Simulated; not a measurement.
Input

```
crystal:
  lattice:
    - [3.1840155185, 0.0, 0.0]
    - [-1.5920077592, 2.757438325, 0.0]
    - [0.0, 0.0, 28.3873198]
  atoms:
    - { symbol: Mo, position: [0.3333333333, 0.6666666667, 0.22816477] }
    - { symbol: Mo, position: [0.3333333333, 0.6666666667, 0.77183523] }
    - { symbol: Mo, position: [0.6666666667, 0.3333333333, 0.0] }
    - { symbol: S, position: [0.6666666667, 0.3333333333, 0.17349309] }
    - { symbol: S, position: [0.6666666667, 0.3333333333, 0.71718751] }
    - { symbol: S, position: [0.3333333333, 0.6666666667, 0.94533412] }
    - { symbol: S, position: [0.6666666667, 0.3333333333, 0.28281249] }
    - { symbol: S, position: [0.6666666667, 0.3333333333, 0.82650691] }
    - { symbol: S, position: [0.3333333333, 0.6666666667, 0.05466588] }
hamiltonian:
  xc: pbe
  pseudopotentials: { kind: paw }
kpoints:
  mp_grid: { grid: [7, 7, 1] }
scf:
  occupations: { method: fermi_dirac, width: 0.05 }
output:
  forces: true
  stress: true
  eigenvalues: true
  write_density: true
  write_potential: true
  elf: true
  volumetric_format: npy
relax:
  f_tol: 0.01
  max_steps: 40
  cell: { stress_tol: 0.05 }
```

Run with:

```sh
dft run input.yaml --threads 4 --pin off --max-ram 11264MiB --backend cpu --events-out ev --progress --plain --runs-dir out
```

Below, planes, directions and counts refer to the conventional cell (a = 3.18 Å, b = 3.18 Å, c = 29.79 Å, α = 90.00°, β = 90.00°, γ = 120.00°).

The fields are those of the run's last geometry, not of the input's.

Space group P-6m2; a structure from a database of computed crystals, not necessarily the ambient phase.

The calculation used an electronic-structure code, Kohn-Sham DFT of a periodic cell, PBE, built-in PAW.

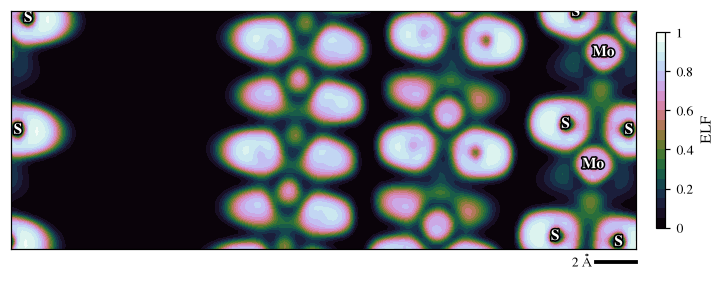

MoS$_{2}$. ELF on the (111) plane of the conventional cell.

> Interpret the plot.

- Atoms in the plane: Mo and S.
- Atoms just off the plane (Mo, 0.5 Å away and S, 0.4 Å away) can leave unmarked features too.
- Mo–S (2.41 Å): the ELF peaks at about 0.85 in the valence shell of S, 0.8 Å from its nucleus, and is about 0.45 at the midpoint.
- The features right at Mo lie inside the PAW spheres, where the map follows smoothed inner orbitals and isn't to be read closely.

Time and hardware: the PBE cell relaxation behind this (9 atoms in its input) took 32 s of wall time on 4 threads of Arm Neoverse V1, with a peak memory of 0.63 GiB. The host was shared with other jobs. The program was a development build.
